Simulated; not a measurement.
The input:

```
crystal:
  lattice:
    - [3.808619952, 0.0, 0.0]
    - [-1.904309976, 3.2983616318, 0.0]
    - [0.0, 0.0, 4.1337341882]
  atoms:
    - { symbol: Li, position: [0.6666666667, 0.3333333333, 0.593273164] }
    - { symbol: Li, position: [0.3333333333, 0.6666666667, 0.406726836] }
    - { symbol: Nb, position: [0.0, 0.0, 0.0] }
    - { symbol: O, position: [0.6666666667, 0.3333333333, 0.1048950554] }
    - { symbol: O, position: [0.3333333333, 0.6666666667, 0.8951049446] }
    - { symbol: O, position: [0.0, 0.0, 0.5] }
basis:
  ecutwfc: 420
kpoints:
  mp_grid: { grid: [12, 12, 10] }
  band_path:
    path:
      - [[0.0, 0.0, 0.0], [0.5, 0.0, 0.0], [0.33333333, 0.33333333, 0.0], [0.0, 0.0, 0.0], [0.0, 0.0, 0.5], [0.5, 0.0, 0.5], [0.33333333, 0.33333333, 0.5], [0.0, 0.0, 0.5]]
      - [[0.5, 0.0, 0.5], [0.5, 0.0, 0.0]]
      - [[0.33333333, 0.33333333, 0.5], [0.33333333, 0.33333333, 0.0]]
    npoints: 14
hamiltonian:
  xc: pbe
scf:
  occupations: { method: gaussian, width: 0.1 }
  n_extra_bands: 15
output:
  forces: true
  stress: true
  eigenvalues: true
  populations: true
  dos: { projected: true, de: 0.02, nscf_kmesh: { grid: [15, 15, 12] } }
  bader: true
checkpoint:
  read: start.run
  write: ck
  compress: false
  write_wavefunctions: false
  write_every: 100000
```

Command:
```bash
dft run input.yaml --threads 1 --pin off --max-ram 2560MiB --backend cpu --events-out ev --progress --plain --runs-dir out
```

Predict the main features of the band structure and density of states. The path is Γ–M–K–Γ–A–L–H–A|L–M|H–K.

A metal: 2 bands cross the Fermi level along this path. At K the nearest levels lie 2.52 eV below and 0.09 eV above the Fermi level. The density of states at the Fermi level isn't well fixed here: it changes fast, and within 0.3 eV it runs from 1.3 to 3.3 per eV and cell. By projected weight, the states within 0.3 eV of the Fermi level are Nb 4d (85 %) and O 2p (15 %).

The structure is an invented one, so it need not be a known or stable phase. The electron count is odd and the run has no spin polarisation, so a magnetic state may lie lower.

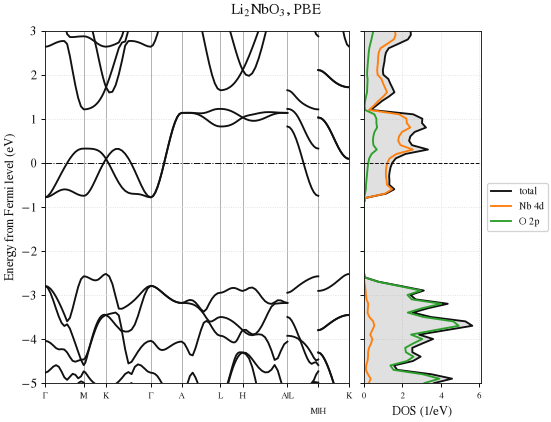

Band structure and density of states. Energies are counted from the Fermi level. The partial curves are projected on Löwdin-orthogonalised atomic shells.

Timing: the PBE single point behind this (6 atoms in its input) took 2.1 min of wall time on one thread of AMD EPYC (Zen 3), with a peak memory of 0.59 GiB. The host was shared, so the time is rough. The program was a development build.
